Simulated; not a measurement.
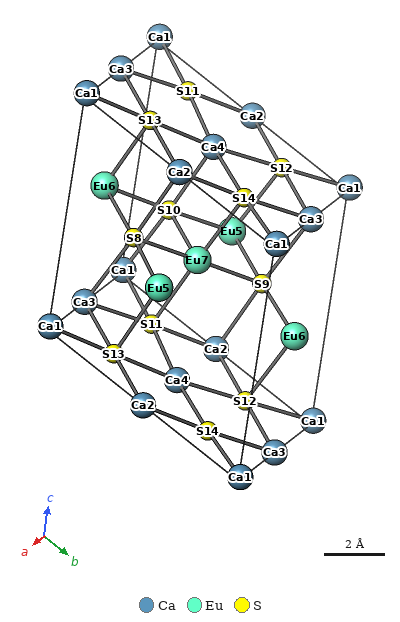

Fig. 1: The input geometry (ball-and-stick view of the cell of the calculation, seen slightly off an axis; atoms are numbered from 1 in the order of the input). An atom can appear more than once, as a periodic image.

**Ca4Eu3S7: single-point calculation (part 1 of 2)**

- system: Ca4Eu3S7 (defect cell, 14 atoms in the cell)
- method: DFT, PBE, plane waves, PAW, spin-polarised

The structure derives from a Materials Project entry. Figures and captions count atoms from 1; the log counts them from 0 in places.

Input file
```yaml
crystal:
  lattice:
    - [-8.1826917186, 0.0, 0.0]
    - [0.0, 8.1826917186, 0.0]
    - [4.0913458593, -4.0913458593, -5.8005425856]
  atoms:
    - { symbol: Ca, position: [0.0106755872, 0.0108291352, 0.0254700302] }
    - { symbol: Ca, position: [-0.0002709582, 0.4998064251, 0.0003254698] }
    - { symbol: Ca, position: [0.4997056233, -0.0001973275, 0.0003458211] }
    - { symbol: Ca, position: [0.485519655, 0.4857040135, -0.0248841738] }
    - { symbol: Eu, position: [0.0053400658, 0.4904356685, 0.5002334738], spin: 7.37 }
    - { symbol: Eu, position: [0.4902061257, 0.0055182008, 0.5002369226], spin: 7.37 }
    - { symbol: Eu, position: [0.4969723386, 0.4970958642, 0.500298862], spin: 7.37 }
    - { symbol: S, position: [0.7438350392, 0.256099177, 0.5004164341] }
    - { symbol: S, position: [0.2559236458, 0.7438229776, 0.500220883] }
    - { symbol: S, position: [0.2557406704, 0.2559270862, 0.500270296] }
    - { symbol: S, position: [0.2574135828, 0.2575529425, 0.0127079717] }
    - { symbol: S, position: [0.2500138138, 0.7502150432, 0.0002312337] }
    - { symbol: S, position: [0.7500167462, 0.2501704257, 0.0002344494] }
    - { symbol: S, position: [0.7450105595, 0.7450313008, -0.0120979213] }
basis:
  ecutwfc: 420
  xc_grid: 2
  ecutrho_ratio: 4
kpoints:
  mp_grid: { grid: [4, 4, 4], shift: [0.0, 0.0, 0.0] }
hamiltonian:
  xc: pbe
scf:
  occupations: { method: methfessel_paxton, width: 0.3 }
  lower_state_search: "off"
output:
  forces: true
  eigenvalues: true
magnetization:
  spin_polarized: true
```

Run on 8 threads of Intel Xeon (Granite Rapids), 32 GiB of memory available, shared host.

Launched with:
```bash
dft run input.yaml --threads 8 --pin off --max-ram 14336MiB --backend cpu --events-out ev --progress --plain --runs-dir out
```

The program's output
```
Engine: dft, x86_64-unknown-linux-gnu
Pseudopotentials: kind: paw
Pseudopotential: Ca, paw, valence charge 10, recommended cutoff 420 eV (normal), Ca.paw
Pseudopotential: Eu, paw, valence charge 17, recommended cutoff 420 eV (normal), Eu.paw
Pseudopotential: S, paw, valence charge 6, recommended cutoff 420 eV (normal), S.paw
Functional definition: PBE
  parameter kappa = 0.804
  parameter beta = 0.06672455060314922
  exchange = pbe_x(kappa = kappa, mu = beta*pi^2/3)
  correlation = pbe_c(beta = beta)
Crystal: 14 atoms, lattice volume = 388.384 Å³
Basis set: ecut = 420 eV, 7631 PW (Γ), exchange–correlation on 120×120×120 points (8 copies of the dense FFT grid, shifted against one another)
Bands: 94, of which v1, the nominal top of the filled ones, is band 67 counted from 1 (66 counted from 0)
Symmetry: 1 space group operations
Space group: P1 (ITA 1), of the structure as read, at distance tolerance 7.3e-5 Å
Magnetic group: BNS 1.1 (UNI 1), of the structure as read, at distance tolerance 7.3e-5 Å
k-points: 36 of 64 (time reversal used)
Non-local potential: Ca, projectors of the file, l = 0: 3, l = 1: 2, l = 2: 2
Non-local potential: Eu, projectors of the file, l = 0: 3, l = 1: 2, l = 2: 2, l = 3: 3
Non-local potential: S, projectors of the file, l = 0: 2, l = 1: 2, l = 2: 2
PAW form: soft (Blöchl's): semilocal exchange-correlation on the pseudo side does not see the compensation charge
PAW one-centre angular grid: Ca, 110 points (default); XC on 64 Gauss nodes
PAW one-centre angular grid: Eu, 590 points (default); XC on 64 Gauss nodes
PAW one-centre angular grid: S, 110 points (default); XC on 64 Gauss nodes
Initial density: superposition of atomic densities (chi_scale 0.1, normalization cell, long waves kept (reshape's long-wave potential 0.04 eV rms))
Starting moments: Σ|m| = 22.11 μB on 3 of 14 sites
Initial wavefunctions: pseudopotential atomic-orbital guess
Functional: x = pbe(κ = 0.804, μ = 0.2195149727645171), c = pbe(β = 0.06672455060314922)
SCF iter   1: F=—  HF=-39905.268186 eV  |F-HF|=—  |Δ(HF+E_count)|=         —  Δρ=1.73e-1 (↑1.73e-1 ↓1.31e-1)  dr2=1.53e1  dr2_m=8.09e1  M=21.006 μB ∫|m|=21.900 μB  β_m=1.00  ethr=3.10e-3  ⟨swp⟩=11.8  Hψ=37124  notcnv=0
preconditioner: auto → Resta (q_TF=auto, 2.282 Å⁻¹)  ε∞=6.4  [insulator: Δε(μ)=0.662 eV  Ē_g=7.553 eV  σ=0.300 eV  W_gap=0.89  n_scr=64 (ndim 8)  ℏωp=17.5 eV  f_vac=0.023  D(μ)=-0.15/eV (n_scr^D=0)  ε∞_Penn≈6.4]
spin=Collinear: Resta preconditioning applied to the charge; magnetization (m = ρ↑ − ρ↓) channel mixes plain (no charge-response kernel on spin).
SCF iter   2: F=—  HF=-39885.920539 eV  |F-HF|=—  |Δ(HF+E_count)|=    1.93e1  S|Δr|=    0.00e0  Δρ=5.75e-2 (↑5.75e-2 ↓1.77e-2)  dr2=2.13e1  dr2_m=2.87e0  M=20.550 μB ∫|m|=21.032 μB  β_m=0.30  ethr=3.10e-3  ⟨swp⟩=4.2  Hψ=17160  notcnv=0  defer=721
preconditioner: auto → Kerker (q_TF=auto, 2.282 Å⁻¹)  [metal: Δε(μ)=0.020 eV  Ē_g=7.921 eV  σ=0.300 eV  W_gap=0.06  n_scr=64 (ndim 8)  ℏωp=17.5 eV  f_vac=0.023  D(μ)=18.98/eV (n_scr^D=168)]
spin=Collinear: Kerker preconditioning applied to the charge; magnetization (m = ρ↑ − ρ↓) channel mixes plain (no charge-response kernel on spin).
SCF iter   3: F=—  HF=-39898.425068 eV  |F-HF|=—  |Δ(HF+E_count)|=    1.25e1  S|Δr|=    0.00e0  Δρ=5.75e-2 (↑5.75e-2 ↓1.57e-2)  dr2=1.72e1  dr2_m=3.48e0  M=20.653 μB ∫|m|=21.014 μB  β_m=0.30  ethr=3.10e-3  ⟨swp⟩=4.0  Hψ=19479  notcnv=0  defer=588
SCF iter   4: F=—  HF=-39905.435999 eV  |F-HF|=—  |Δ(HF+E_count)|=    7.01e0  S|Δr|=    0.00e0  Δρ=4.32e-2 (↑4.32e-2 ↓8.96e-3)  dr2=8.63e0  dr2_m=1.76e0  M=21.001 μB ∫|m|=21.516 μB  β_m=1.00  ethr=3.10e-3  ⟨swp⟩=3.9  Hψ=17094  notcnv=0  defer=632
SCF iter   5: F=—  HF=-39906.457019 eV  |F-HF|=—  |Δ(HF+E_count)|=    1.02e0  S|Δr|=    0.00e0  Δρ=7.06e-2 (↑7.06e-2 ↓6.28e-3)  dr2=2.41e1  dr2_m=4.37e0  M=19.179 μB ∫|m|=19.555 μB  β_m=0.30  ethr=3.10e-3  ⟨swp⟩=5.0  Hψ=19352  notcnv=0  defer=759
SCF iter   6: F=—  HF=-39907.058139 eV  |F-HF|=—  |Δ(HF+E_count)|=   6.01e-1  S|Δr|=    0.00e0  Δρ=2.53e-2 (↑2.53e-2 ↓7.73e-3)  dr2=3.27e0  dr2_m=6.69e-1  M=20.941 μB ∫|m|=21.315 μB  β_m=0.30  ethr=3.10e-3  ⟨swp⟩=4.6  Hψ=15792  notcnv=0  defer=794
SCF iter   7: F=—  HF=-39908.043557 eV  |F-HF|=—  |Δ(HF+E_count)|=   9.85e-1  S|Δr|=    0.00e0  Δρ=3.00e-2 (↑3.00e-2 ↓5.41e-3)  dr2=3.03e0  dr2_m=1.01e0  M=20.878 μB ∫|m|=21.225 μB  β_m=0.30  ethr=2.46e-3  ⟨swp⟩=3.8  Hψ=12760  notcnv=0  defer=739
SCF iter   8: F=—  HF=-39908.475658 eV  |F-HF|=—  |Δ(HF+E_count)|=   4.32e-1  S|Δr|=    0.00e0  Δρ=3.23e-2 (↑3.23e-2 ↓3.63e-3)  dr2=4.61e0  dr2_m=1.01e0  M=21.004 μB ∫|m|=21.457 μB  β_m=0.30  ethr=2.28e-3  ⟨swp⟩=3.6  Hψ=10078  notcnv=0  defer=670
SCF iter   9: F=—  HF=-39908.599737 eV  |F-HF|=—  |Δ(HF+E_count)|=   1.24e-1  S|Δr|=    0.00e0  Δρ=3.09e-2 (↑3.09e-2 ↓2.86e-3)  dr2=4.11e0  dr2_m=8.81e-1  M=20.913 μB ∫|m|=21.253 μB  β_m=0.30  ethr=2.28e-3  ⟨swp⟩=4.0  Hψ=12518  notcnv=0  defer=704
SCF iter  10: F=—  HF=-39908.642870 eV  |F-HF|=—  |Δ(HF+E_count)|=   4.31e-2  S|Δr|=    0.00e0  Δρ=3.11e-2 (↑3.11e-2 ↓3.09e-3)  dr2=4.23e0  dr2_m=9.63e-1  M=21.008 μB ∫|m|=21.429 μB  β_m=0.30  ethr=2.28e-3  ⟨swp⟩=3.3  Hψ=11684  notcnv=0  defer=729
SCF iter  11: F=—  HF=-39908.574588 eV  |F-HF|=—  |Δ(HF+E_count)|=   6.83e-2  S|Δr|=    0.00e0  Δρ=3.15e-2 (↑3.15e-2 ↓2.78e-3)  dr2=4.38e0  dr2_m=9.70e-1  M=21.007 μB ∫|m|=21.440 μB  β_m=0.30  ethr=2.28e-3  ⟨swp⟩=2.9  Hψ=11508  notcnv=0  defer=714
SCF iter  12: F=—  HF=-39908.421642 eV  |F-HF|=—  |Δ(HF+E_count)|=   1.53e-1  S|Δr|=    0.00e0  Δρ=2.16e-2 (↑2.16e-2 ↓2.93e-3)  dr2=1.86e0  dr2_m=4.74e-1  M=21.020 μB ∫|m|=21.424 μB  β_m=0.30  ethr=2.28e-3  ⟨swp⟩=2.9  Hψ=10813  notcnv=0  defer=757
SCF iter  13: F=—  HF=-39908.598855 eV  |F-HF|=—  |Δ(HF+E_count)|=   1.77e-1  S|Δr|=    0.00e0  Δρ=4.44e-2 (↑4.44e-2 ↓2.60e-3)  dr2=9.40e0  dr2_m=1.81e0  M=21.022 μB ∫|m|=21.351 μB  β_m=0.30  ethr=1.40e-3  ⟨swp⟩=3.1  Hψ=9493  notcnv=0  defer=757
SCF iter  14: F=—  HF=-39908.426785 eV  |F-HF|=—  |Δ(HF+E_count)|=   1.72e-1  S|Δr|=    0.00e0  Δρ=2.22e-2 (↑2.22e-2 ↓5.46e-3)  dr2=2.07e0  dr2_m=5.27e-1  M=21.008 μB ∫|m|=21.416 μB  β_m=0.30  ethr=1.40e-3  ⟨swp⟩=2.0  Hψ=8953  notcnv=0  defer=755
SCF iter  15: F=—  HF=-39908.436545 eV  |F-HF|=—  |Δ(HF+E_count)|=   9.76e-3  S|Δr|=    0.00e0  Δρ=2.79e-2 (↑2.79e-2 ↓4.52e-3)  dr2=3.27e0  dr2_m=8.17e-1  M=21.011 μB ∫|m|=21.377 μB  β_m=0.30  ethr=1.40e-3  ⟨swp⟩=2.9  Hψ=8463  notcnv=0  defer=754
SCF iter  16: F=—  HF=-39908.470154 eV  |F-HF|=—  |Δ(HF+E_count)|=   3.36e-2  S|Δr|=    0.00e0  Δρ=2.77e-2 (↑2.77e-2 ↓4.42e-3)  dr2=4.10e0  dr2_m=6.41e-1  M=21.007 μB ∫|m|=21.376 μB  β_m=0.30  ethr=1.40e-3  ⟨swp⟩=1.7  Hψ=7123  notcnv=0  defer=757
Mixer restart at iter 16: flushing history
spin-set hold released at iteration 16 (site moments' squared step at or under half its running peak, from the soft ceiling on): the magnetisation degrees of freedom join the quasi-Newton model from the next iteration; the mixer history was flushed
SCF iter  17: F=—  HF=-39910.189415 eV  |F-HF|=—  |Δ(HF+E_count)|=    1.72e0  S|Δr|=    0.00e0  Δρ=1.17e-1 (↑1.17e-1 ↓4.70e-3)  dr2=6.48e1  dr2_m=1.22e1  M=19.512 μB ∫|m|=19.822 μB  β_m=0.10  ethr=1.40e-3  ⟨swp⟩=4.1  Hψ=17635  notcnv=0  defer=751  recentre
SCF iter  18: F=—  HF=-39908.568900 eV  |F-HF|=—  |Δ(HF+E_count)|=    1.62e0  S|Δr|=    0.00e0  Δρ=3.81e-2 (↑3.81e-2 ↓3.93e-3)  dr2=7.05e0  dr2_m=1.33e0  M=21.004 μB ∫|m|=21.386 μB  β_m=0.11  ethr=1.40e-3  ⟨swp⟩=4.3  Hψ=16968  notcnv=0  defer=625
SCF iter  19: F=—  HF=-39908.573728 eV  |F-HF|=—  |Δ(HF+E_count)|=   4.83e-3  S|Δr|=    0.00e0  Δρ=3.66e-2 (↑3.66e-2 ↓3.68e-3)  dr2=5.82e0  dr2_m=1.31e0  M=21.003 μB ∫|m|=21.411 μB  β_m=0.08  ethr=1.40e-3  ⟨swp⟩=2.6  Hψ=8552  notcnv=0  defer=640
SCF iter  20: F=—  HF=-39908.478339 eV  |F-HF|=—  |Δ(HF+E_count)|=   9.54e-2  S|Δr|=    0.00e0  Δρ=2.53e-2 (↑2.53e-2 ↓3.63e-3)  dr2=2.63e0  dr2_m=6.67e-1  M=21.002 μB ∫|m|=21.426 μB  β_m=0.02  ethr=1.40e-3  ⟨swp⟩=1.8  Hψ=7172  notcnv=0  defer=636
SCF iter  21: F=—  HF=-39908.435283 eV  |F-HF|=—  |Δ(HF+E_count)|=   4.31e-2  S|Δr|=    0.00e0  Δρ=7.47e-3 (↑7.47e-3 ↓3.81e-3)  dr2=2.00e-1  dr2_m=8.83e-2  M=21.004 μB ∫|m|=21.410 μB  β_m=0.04  ethr=1.40e-3  ⟨swp⟩=2.2  Hψ=6796  notcnv=0  defer=645
SCF iter  22: F=—  HF=-39908.513291 eV  |F-HF|=—  |Δ(HF+E_count)|=   7.80e-2  S|Δr|=    0.00e0  Δρ=3.79e-2 (↑3.79e-2 ↓3.32e-3)  dr2=7.50e0  dr2_m=1.23e0  M=21.009 μB ∫|m|=21.371 μB  β_m=0.08  ethr=1.51e-4  ⟨swp⟩=2.7  Hψ=8117  notcnv=0  defer=634  recentre
SCF iter  23: F=—  HF=-39908.475950 eV  |F-HF|=—  |Δ(HF+E_count)|=   3.73e-2  S|Δr|=    0.00e0  Δρ=1.68e-2 (↑1.68e-2 ↓2.07e-3)  dr2=1.42e0  dr2_m=2.53e-1  M=21.005 μB ∫|m|=21.399 μB  β_m=0.19  ethr=1.51e-4  ⟨swp⟩=1.8  Hψ=6693  notcnv=0  defer=629
SCF iter  24: F=—  HF=-39908.624361 eV  |F-HF|=—  |Δ(HF+E_count)|=   1.48e-1  S|Δr|=    0.00e0  Δρ=5.37e-2 (↑5.37e-2 ↓7.22e-4)  dr2=1.44e1  dr2_m=2.54e0  M=21.013 μB ∫|m|=21.355 μB  β_m=0.18  ethr=1.51e-4  ⟨swp⟩=3.0  Hψ=7267  notcnv=0  defer=640  recentre
SCF iter  25: F=—  HF=-39908.493063 eV  |F-HF|=—  |Δ(HF+E_count)|=   1.31e-1  S|Δr|=    0.00e0  Δρ=2.45e-2 (↑2.45e-2 ↓7.10e-4)  dr2=2.95e0  dr2_m=5.32e-1  M=21.004 μB ∫|m|=21.410 μB  β_m=0.22  ethr=1.51e-4  ⟨swp⟩=2.4  Hψ=11050  notcnv=0  defer=637
SCF iter  26: F=—  HF=-39908.476274 eV  |F-HF|=—  |Δ(HF+E_count)|=   1.68e-2  S|Δr|=    0.00e0  Δρ=1.33e-2 (↑1.33e-2 ↓3.74e-4)  dr2=8.80e-1  dr2_m=1.54e-1  M=21.005 μB ∫|m|=21.416 μB  β_m=0.16  ethr=1.51e-4  ⟨swp⟩=1.8  Hψ=6938  notcnv=0  defer=638
SCF iter  27: F=—  HF=-39908.472129 eV  |F-HF|=—  |Δ(HF+E_count)|=   4.15e-3  S|Δr|=    0.00e0  Δρ=9.02e-3 (↑9.02e-3 ↓1.93e-4)  dr2=4.03e-1  dr2_m=7.23e-2  M=21.006 μB ∫|m|=21.419 μB  β_m=0.49  ethr=1.51e-4  ⟨swp⟩=1.1  Hψ=6067  notcnv=0  defer=638
SCF iter  28: F=—  HF=-39908.468621 eV  |F-HF|=—  |Δ(HF+E_count)|=   3.51e-3  S|Δr|=    0.00e0  Δρ=9.96e-4 (↑9.96e-4 ↓1.30e-4)  dr2=3.82e-3  dr2_m=8.57e-4  M=21.005 μB ∫|m|=21.424 μB  β_m=0.39  ethr=1.51e-4  ⟨swp⟩=1.0  Hψ=6000  notcnv=0  defer=638
SCF iter  29: F=—  HF=-39908.468150 eV  |F-HF|=—  |Δ(HF+E_count)|=   4.71e-4  S|Δr|=    0.00e0  Δρ=1.85e-3 (↑1.85e-3 ↓1.20e-4)  dr2=1.75e-2  dr2_m=3.04e-3  M=21.005 μB ∫|m|=21.423 μB  β_m=0.39  ethr=2.88e-6  ⟨swp⟩=1.5  Hψ=6172  notcnv=0  defer=638
SCF iter  30: F=—  HF=-39908.467574 eV  |F-HF|=—  |Δ(HF+E_count)|=   5.76e-4  S|Δr|=    0.00e0  Δρ=2.26e-3 (↑2.26e-3 ↓7.51e-5)  dr2=2.59e-2  dr2_m=4.52e-3  M=21.003 μB ∫|m|=21.424 μB  β_m=0.30  ethr=2.88e-6  ⟨swp⟩=1.6  Hψ=6745  notcnv=0  defer=638
SCF iter  31: F=—  HF=-39908.467188 eV  |F-HF|=—  |Δ(HF+E_count)|=   3.85e-4  S|Δr|=    0.00e0  Δρ=8.05e-4 (↑8.05e-4 ↓5.32e-5)  dr2=3.00e-3  dr2_m=5.99e-4  M=21.003 μB ∫|m|=21.425 μB  β_m=0.26  ethr=2.88e-6  ⟨swp⟩=1.5  Hψ=6485  notcnv=0  defer=638
SCF iter  32: F=—  HF=-39908.467400 eV  |F-HF|=—  |Δ(HF+E_count)|=   2.12e-4  S|Δr|=    0.00e0  Δρ=2.37e-3 (↑2.37e-3 ↓6.68e-5)  dr2=2.57e-2  dr2_m=5.14e-3  M=21.003 μB ∫|m|=21.421 μB  β_m=0.18  ethr=2.25e-6  ⟨swp⟩=2.0  Hψ=6760  notcnv=0  defer=638  recentre
SCF iter  33: F=—  HF=-39908.467161 eV  |F-HF|=—  |Δ(HF+E_count)|=   2.39e-4  S|Δr|=    0.00e0  Δρ=7.16e-4 (↑7.16e-4 ↓3.27e-5)  dr2=2.49e-3  dr2_m=4.63e-4  M=21.002 μB ∫|m|=21.424 μB  β_m=0.17  ethr=2.25e-6  ⟨swp⟩=1.4  Hψ=6139  notcnv=0  defer=640
SCF iter  34: F=—  HF=-39908.467180 eV  |F-HF|=—  |Δ(HF+E_count)|=   1.87e-5  S|Δr|=    0.00e0  Δρ=6.71e-4 (↑6.71e-4 ↓2.70e-5)  dr2=2.07e-3  dr2_m=4.09e-4  M=21.002 μB ∫|m|=21.423 μB  β_m=0.15  ethr=1.87e-6  ⟨swp⟩=1.4  Hψ=6170  notcnv=0  defer=637
SCF iter  35: F=—  HF=-39908.467219 eV  |F-HF|=—  |Δ(HF+E_count)|=   3.91e-5  S|Δr|=    0.00e0  Δρ=1.44e-4 (↑1.44e-4 ↓3.33e-5)  dr2=8.30e-5  dr2_m=2.38e-5  M=21.002 μB ∫|m|=21.424 μB  β_m=0.10  ethr=1.56e-6  ⟨swp⟩=1.0  Hψ=5997  notcnv=0  defer=637
SCF iter  36: F=—  HF=-39908.467133 eV  |F-HF|=—  |Δ(HF+E_count)|=   8.54e-5  S|Δr|=    0.00e0  Δρ=3.33e-4 (↑3.33e-4 ↓2.67e-5)  dr2=5.11e-4  dr2_m=1.02e-4  M=21.002 μB ∫|m|=21.424 μB  β_m=0.08  ethr=6.24e-8  ⟨swp⟩=1.4  Hψ=6511  notcnv=0  defer=637
SCF iter  37: F=—  HF=-39908.467184 eV  |F-HF|=—  |Δ(HF+E_count)|=   5.01e-5  S|Δr|=    0.00e0  Δρ=3.49e-4 (↑3.49e-4 ↓1.74e-5)  dr2=5.64e-4  dr2_m=1.12e-4  M=21.002 μB ∫|m|=21.424 μB  β_m=0.08  ethr=6.24e-8  ⟨swp⟩=1.9  Hψ=7120  notcnv=0  defer=637
SCF iter  38: F=—  HF=-39908.467218 eV  |F-HF|=—  |Δ(HF+E_count)|=   3.41e-5  S|Δr|=    0.00e0  Δρ=9.86e-5 (↑9.86e-5 ↓1.82e-5)  dr2=4.00e-5  dr2_m=8.90e-6  M=21.002 μB ∫|m|=21.424 μB  β_m=0.24  ethr=6.24e-8  ⟨swp⟩=2.0  Hψ=8603  notcnv=0  defer=637
SCF iter  39: F=—  HF=-39908.467278 eV  |F-HF|=—  |Δ(HF+E_count)|=   6.09e-5  S|Δr|=    0.00e0  Δρ=2.89e-4 (↑2.89e-4 ↓3.07e-5)  dr2=4.08e-4  dr2_m=7.84e-5  M=21.003 μB ∫|m|=21.424 μB  β_m=0.31  ethr=3.00e-8  ⟨swp⟩=2.2  Hψ=10592  notcnv=0  defer=637  recentre
SCF iter  40: F=—  HF=-39908.467303 eV  |F-HF|=—  |Δ(HF+E_count)|=   2.44e-5  S|Δr|=    0.00e0  Δρ=2.53e-4 (↑2.53e-4 ↓2.82e-5)  dr2=3.08e-4  dr2_m=6.05e-5  M=21.003 μB ∫|m|=21.424 μB  β_m=0.66  ethr=3.00e-8  ⟨swp⟩=2.1  Hψ=8645  notcnv=0  defer=637
SCF iter  41: F=—  HF=-39908.467308 eV  |F-HF|=—  |Δ(HF+E_count)|=   4.60e-6  S|Δr|=    0.00e0  Δρ=1.70e-4 (↑1.70e-4 ↓1.05e-5)  dr2=1.38e-4  dr2_m=2.68e-5  M=21.003 μB ∫|m|=21.424 μB  β_m=0.66  ethr=3.00e-8  ⟨swp⟩=2.0  Hψ=8281  notcnv=0  defer=637
```

Run time: the run behind this (14 atoms in its input) took 80 s on 8 threads of Intel Xeon 6975P-C (Granite Rapids). The machine was shared, so the time is rough. The program was a development build.
